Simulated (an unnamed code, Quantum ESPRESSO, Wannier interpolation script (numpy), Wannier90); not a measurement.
# ZnAg: spin Hall conductivity from Wannier functions, part 2 of 2

Wanted: a Wannier model of ZnAg with spin–orbit coupling and its spin Hall conductivity.

Quantum ESPRESSO and Wannier90; PBE, plane waves, spinors with spin–orbit coupling; Wannier interpolation.

So far. Step 2 (Self-consistent run): The run, held to time reversal, converged; its Fermi energy lies at 17.06 eV on this program's zero.

### 7. Check of the interpolation

Level of this step: PBE plane-wave DFT on spinors with spin-orbit coupling, PseudoDojo norm-conserving fully relativistic potentials; Wannier interpolation (Wannier90).

Before any sum the model is held against the path.

File w.win:

```
(the same file with)
geninterp = true
```

On the command line:

```
OMP_NUM_THREADS=1 postw90.x w > geninterp.out
```

The program printed:

```text
[excerpt: banners, tables of k-points and intermediate centres left out]
                                    SYSTEM
                                    ------
                              Lattice Vectors (Ang)
                    a_1     1.550832  -2.299682   0.000000
                    a_2     1.550832   2.299682   0.000000
                    a_3     0.000000   0.000000   4.429162
                   Unit Cell Volume:      31.59250  (Ang^3)
                        Reciprocal-Space Vectors (Ang^-1)
                    b_1     2.025746  -1.366099   0.000000
                    b_2     2.025746   1.366099  -0.000000
                    b_3    -0.000000   0.000000   1.418595
 *----------------------------------------------------------------------------*
 |   Site       Fractional Coordinate          Cartesian Coordinate (Ang)     |
 +----------------------------------------------------------------------------+
 | zn   1   0.50000   0.50000   0.50000   |    1.55083   0.00000   2.21458    |
 | ag   1   0.00000   0.00000   0.00000   |    0.00000   0.00000   0.00000    |
 *----------------------------------------------------------------------------*
 *-------------------------------- POSTW90 -----------------------------------*
 |  Number of Wannier Functions               :                36             |
 |  Number of electrons per state             :                 1             |
 |  Scissor shift applied to conduction bands :             0.000             |
 |  Number of valence bands                   :       not defined             |
 |  Fermi energy (eV)                         :             0.000             |
 |  Output verbosity (1=low, 5=high)          :                 1             |
 |  Timing Level (1=low, 5=high)              :                 1             |
[... cut ...]
 *----------------------------------------------------------------------------*
 *------------------------Generic Band Interpolation--------------------------*
 |  Compute Properties at given k-points      :                 T             |
 |  Calculate band gradients                  :                 F             |
 |  Write data into a single file             :                 T             |
 *----------------------------------------------------------------------------*
 *---------------------------------- K-MESH ----------------------------------*
 +----------------------------------------------------------------------------+
 |                    Distance to Nearest-Neighbour Shells                    |
 |                    ------------------------------------                    |
 |          Shell             Distance (Ang^-1)          Multiplicity         |
 |          -----             -----------------          ------------         |
 +----------------------------------------------------------------------------+
 | The b-vectors are chosen automatically                                     |
 | The following shells are used:                       1,  2,  3             |
 +----------------------------------------------------------------------------+
 |                        Shell   # Nearest-Neighbours                        |
 |                        -----   --------------------                        |
 |                          1               2                                 |
 |                          2               4                                 |
 |                          3               2                                 |
 +----------------------------------------------------------------------------+
 | Completeness relation is fully satisfied [Eq. (B1), PRB 56, 12847 (1997)]  |
 +----------------------------------------------------------------------------+
 |                  b_k Vectors (Ang^-1) and Weights (Ang^2)                  |
 |                  ----------------------------------------                  |
 |            No.         b_k(x)      b_k(y)      b_k(z)        w_b           |
 |            ---        --------------------------------     --------        |
 +----------------------------------------------------------------------------+
 |                           b_k Directions (Ang^-1)                          |
 |                           -----------------------                          |
 |            No.           x           y           z                         |
 |            ---        --------------------------------                     |
 +----------------------------------------------------------------------------+
 Reading restart information from file w.chk :
 written on   at 01:40:37 ... done
 *---------------------------------------------------------------------------*
 |                      Generic Band Interpolation routines                  |
 *---------------------------------------------------------------------------*
 |                                All done.                                  |
 *---------------------------------------------------------------------------*
 *===========================================================================*
 *===========================================================================*
 All done: postw90 exiting
```

Wannier model against the run's bands. Electronic bands along the path, in eV, zero at the Fermi level; # counts the bands kept:

| point | #9 | #10 | #11 | #12 | #13 | #14 | #15 | #16 |
| --- | --- | --- | --- | --- | --- | --- | --- | --- |
| Γ | -4.34 | -4.34 | -4.06 | -4.06 | -1.66 | -1.66 | 1.81 | 1.81 |
| Y | -3.31 | -3.31 | -2.24 | -2.24 | 0.64 | 0.64 | 5.27 | 5.27 |
| C0 | -4.69 | -4.69 | 0.08 | 0.08 | 0.20 | 0.20 | 1.56 | 1.56 |
| Σ0 | -4.69 | -4.69 | 0.08 | 0.08 | 0.20 | 0.20 | 1.56 | 1.56 |
| Γ | -4.34 | -4.34 | -4.06 | -4.06 | -1.66 | -1.66 | 1.81 | 1.81 |
| Z | -4.71 | -4.71 | -4.49 | -4.49 | -4.13 | -4.13 | 12.44 | 12.44 |

The same for DFT:

```
point     #9    #10    #11    #12    #13    #14   #15   #16
    Γ  -4.34  -4.34  -4.06  -4.06  -1.66  -1.66  1.81  1.81
    Y  -3.31  -3.31  -2.19  -2.19   0.82   0.82  4.66  4.66
   C0  -4.69  -4.69   0.12   0.12   0.18   0.18  1.41  1.41
   Σ0  -4.69  -4.69   0.12   0.12   0.18   0.18  1.41  1.41
    Γ  -4.34  -4.34  -4.06  -4.06  -1.66  -1.66  1.81  1.81
    Z  -4.71  -4.71  -4.50  -4.50  -4.13  -4.13  9.61  9.61
```

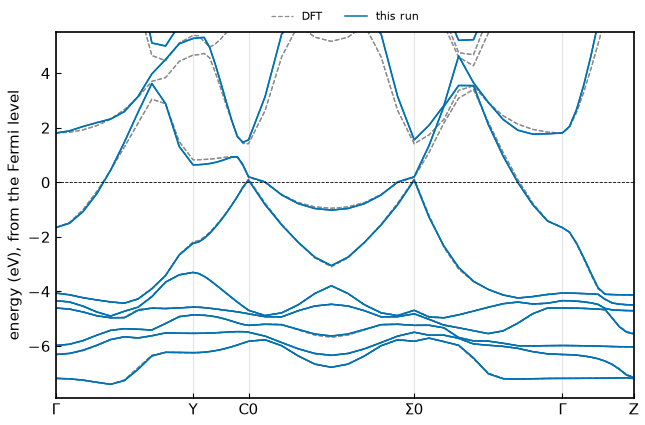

Electronic bands along the path; dashed: DFT.

Read from the output:

```
miss along the path near the Fermi energy, r.m.s.  : 0.0949 eV
miss along the path near the Fermi energy, largest : 0.2546 eV
```

### 8. Interpolation on dense meshes

The spin Berry curvature peaks sharply where spin–orbit coupling splits states near the Fermi energy, so the sum is repeated on finer meshes, and a temperature smooths the occupation step.

A script takes Wannier90's subspace and gauge as they are, with no iterations of its own, and reads the exact spin matrices. Pairs of states closer than 0.02 eV are damped in the spin and orbital sums (the key broadening serves the optics alone). Meshes are rounded to multiples of the Wannier mesh, and the results are averaged over the point group, which imposes its zeros and equalities. The key l_leaves_out drops the listed p shells from the orbital operator. 

File berry.in:

```
seed = w
model = wannier90
reduce_mesh = true
fermi_energy = 17.06457
temperature = 100
threads = 4
electrons = 23
meshes = 20 20 12  45 45 27  70 70 42
outer_window = 7.21 55.4
frozen_window = 7.21 20.06
l_leaves_out = 2 5  # p shells of the metals
broadening = 0.1
```

On the command line:

```
python berry.py berry.in
```

The program printed:

```text
Wannier interpolation of Berry-phase quantities

 bands 74, functions 36, k-points 75 (5 5 3), neighbours 8
 states in the outer window: 62 to 72; frozen: 22 to 26
 subspace: Omega_I = 22.1868 A^2 [...]; least singular value of the projections 2.26e-01; [...]; share on the trial orbitals 0.9649
 total spread 39.9206 A^2
   n      centre (A)                     spread (A^2)
   1    1.5508    0.0000    2.2146     1.7262
   2    1.5508    0.0000    2.2146     1.7262
   3    1.5508    0.0000    2.2146     1.5136
   4    1.5508    0.0000    2.2146     1.5136
   5    1.5508    0.0000    2.2146     1.6230
   6    1.5508    0.0000    2.2146     1.6230
[...]
sums are averaged over 16 operations of the point group (8 with time reversal)
 Fermi level of the model for 23 electrons at 100 K: 16.8071 eV (-257 meV from the typed one)
 model ready after 11 s

 anomalous Hall conductivity at the Fermi level (S/cm)
   mesh            T = 0: yz          zx          xy    |  T: yz          zx          xy       seconds   points summed
   20   20   12          0.0         0.0         0.0  |         0.0         0.0         0.0       7.1      4800
   45   45   27          0.0         0.0         0.0  |         0.0         0.0         0.0      12.8      9375
   70   70   42          0.0         0.0         0.0  |         0.0         0.0         0.0      40.4     34200
 mesh 20 20 12: spin Hall z:xy x:yz y:zx      35.0      30.3      33.0; orbital      94.4      65.7     503.5; Nernst   0.000   0.000   0.000
 mesh 45 45 27: spin Hall z:xy x:yz y:zx      35.9      27.8      33.6; orbital      92.7      64.0     504.6; Nernst   0.000   0.000   0.000
 mesh 70 70 42: spin Hall z:xy x:yz y:zx      36.8      29.7      33.7; orbital     104.3      60.8     489.3; Nernst   0.000   0.000   0.000
 largest part removed by the averaging on the shifted mesh 20 20 12 (noise of model and mesh): ahc 0, shc 6, ohc 92

 at the Fermi level, T = 100 K: states below 23.002, density of states 0.478 /eV a cell
[...]
plasma energies xx yy zz (eV):    8.355    9.589    9.180
[...]
spin Hall conductivity ((hbar/e) S/cm); rows current, columns field
   x         0.0        0.0        0.0
             0.0        0.0       29.7
             0.0      -29.5        0.0
   y         0.0        0.0      -32.7
             0.0        0.0        0.0
            33.7        0.0        0.0
   z         0.0       36.8        0.0
           -35.9        0.0        0.0
             0.0        0.0        0.0
 orbital (atom-centred) Hall conductivity ((hbar/e) S/cm); rows current, columns field
   x         0.0        0.0        0.0
             0.0        0.0       60.8
             0.0     -422.8        0.0
   y         0.0        0.0      -90.3
             0.0        0.0        0.0
           489.3        0.0        0.0
   z         0.0      104.3        0.0
           -24.4        0.0        0.0
             0.0        0.0        0.0
[...]
done after 71 s
```

The job ended after 71 s (4 threads; peak memory 0.4 GiB; 4.2 min of CPU time).

The model misses the run's bands near the Fermi energy by more than 50 meV r.m.s. or 400 meV, so its sums are not taken as properties.

This step gave:

```
least singular value of the projections            : 0.2257
miss along the path near the Fermi energy, r.m.s.  : 0.0949 eV
miss along the path near the Fermi energy, largest : 0.2546 eV
```

### 9. Spin Hall conductivity by postw90

postw90 gives one component by its own formula, as a check of size and sign.

File w.win:

```
(the same file with)
berry = true
berry_task = shc
shc_method = qiao
berry_kmesh = 20 20 12
shc_alpha = 2
shc_beta = 3
shc_gamma = 1
kubo_adpt_smr = false
kubo_smr_fixed_en_width = 0.05
fermi_energy_min = 16.0646
fermi_energy_max = 18.0646
fermi_energy_step = 0.1
```

On the command line:

```
OMP_NUM_THREADS=1 mpirun -n 4 postw90.x w > shc.out
```

The program printed:

```text
[excerpt: banners, tables of k-points and intermediate centres left out]
                                    SYSTEM
                                    ------
                              Lattice Vectors (Ang)
                    a_1     1.550832  -2.299682   0.000000
                    a_2     1.550832   2.299682   0.000000
                    a_3     0.000000   0.000000   4.429162
                   Unit Cell Volume:      31.59250  (Ang^3)
                        Reciprocal-Space Vectors (Ang^-1)
                    b_1     2.025746  -1.366099   0.000000
                    b_2     2.025746   1.366099  -0.000000
                    b_3    -0.000000   0.000000   1.418595
 *----------------------------------------------------------------------------*
 |   Site       Fractional Coordinate          Cartesian Coordinate (Ang)     |
 +----------------------------------------------------------------------------+
 | zn   1   0.50000   0.50000   0.50000   |    1.55083   0.00000   2.21458    |
 | ag   1   0.00000   0.00000   0.00000   |    0.00000   0.00000   0.00000    |
 *----------------------------------------------------------------------------*
 *-------------------------------- POSTW90 -----------------------------------*
 |  Number of Wannier Functions               :                36             |
 |  Number of electrons per state             :                 1             |
 |  Scissor shift applied to conduction bands :             0.000             |
 |  Number of valence bands                   :       not defined             |
 |  Fermi energy     :      21 steps from   16.065 to   18.065 eV             |
 |  Output verbosity (1=low, 5=high)          :                 1             |
 |  Timing Level (1=low, 5=high)              :                 1             |
[... cut ...]
 +----------------------------------------------------------------------------+
 | Completeness relation is fully satisfied [Eq. (B1), PRB 56, 12847 (1997)]  |
 +----------------------------------------------------------------------------+
 |                  b_k Vectors (Ang^-1) and Weights (Ang^2)                  |
 |                  ----------------------------------------                  |
 |            No.         b_k(x)      b_k(y)      b_k(z)        w_b           |
 |            ---        --------------------------------     --------        |
 +----------------------------------------------------------------------------+
 |                           b_k Directions (Ang^-1)                          |
 |                           -----------------------                          |
 |            No.           x           y           z                         |
 |            ---        --------------------------------                     |
 +----------------------------------------------------------------------------+
 Reading restart information from file w.chk :
 written on   at 01:40:37 ... done
 Reading overlaps from w.mmn in get_AA_R
 Reading spin matrices from w.spn in get_SS_R : Created
 Reading spin matrices from w.spn in get_SHC_R : Created
 Reading overlaps from w.mmn in get_SHC_R
 Properties calculated in module  b e r r y
   * Spin Hall Conductivity
     Qiao's SHC (Phys.Rev.B 98.214402)
     Fermi energy scan
 Calculation started
 Interpolation grid: 20 20 12
 Using fixed smearing
       fixed smearing width    0.050 eV
 Output data files related to Spin Hall conductivity:
   * w-shc-fermiscan.dat
 All done: postw90 exiting
```

T = 0 K, mesh [20, 20, 12]. Table of spin Hall conductivity, x:yz by shift of the Fermi energy, zero at the Fermi energy typed for the model:

```
shift of the Fermi energy (eV)  spin Hall conductivity, x:yz ((hbar/e) S/cm)
                        -1.000                                            35
                        -0.900                                          36.3
                        -0.800                                            32
                        -0.700                                          31.3
                        -0.600                                          29.6
                        -0.500                                          28.8
                        -0.400                                            19
                        -0.300                                          21.5
                        -0.200                                          19.8
                        -0.100                                          -6.5
                         0.000                                            -5
                         0.100                                          -1.3
                         0.200                                         -25.2
                         0.300                                            -5
                         0.400                                          -5.5
                         0.500                                          -0.2
                         0.600                                         -49.7
                         0.700                                         -29.9
                         0.800                                         -31.9
                         0.900                                         -16.7
                         1.000                                         -20.1
```

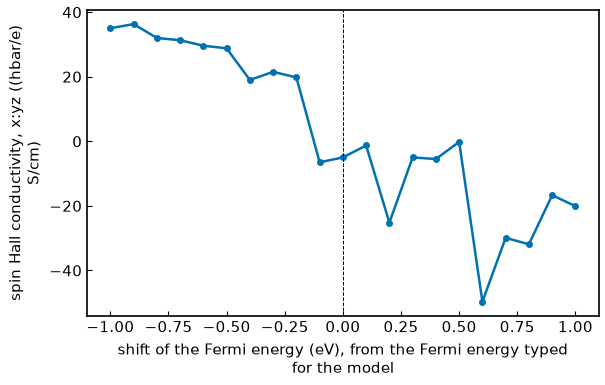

Spin Hall conductivity, x:yz against shift of the Fermi energy.

The scan is centred on the Fermi energy typed for the model. At zero temperature and on this coarse mesh it is a rough check.

### 10. Results

```
Hall conductivities : none obtained
```

No Hall value is taken from this chain: the model missed its limits, as told above.

[Logs and program files are shortened in this print: banners, set-up blocks, solver, clock and traceback lines can be left out without a mark of their own.]

[Logs are printed without paths, hosts, clocks, repeated set-up lines and the standing remarks that a program may print on its own settings, such as how far it seeks lower states.]

[Hosts, paths, dates, database ids (printed as entryN), source tags and the programs' standing remarks are cut or masked in the printed files.]

[Where a cell is said to come from a database of computed structures, the database is the Materials Project.]

[Lattice constants of own cells that a recipe calls measured were typed without a cited source.]

[This study's Quantum ESPRESSO runs used version 7.5.]
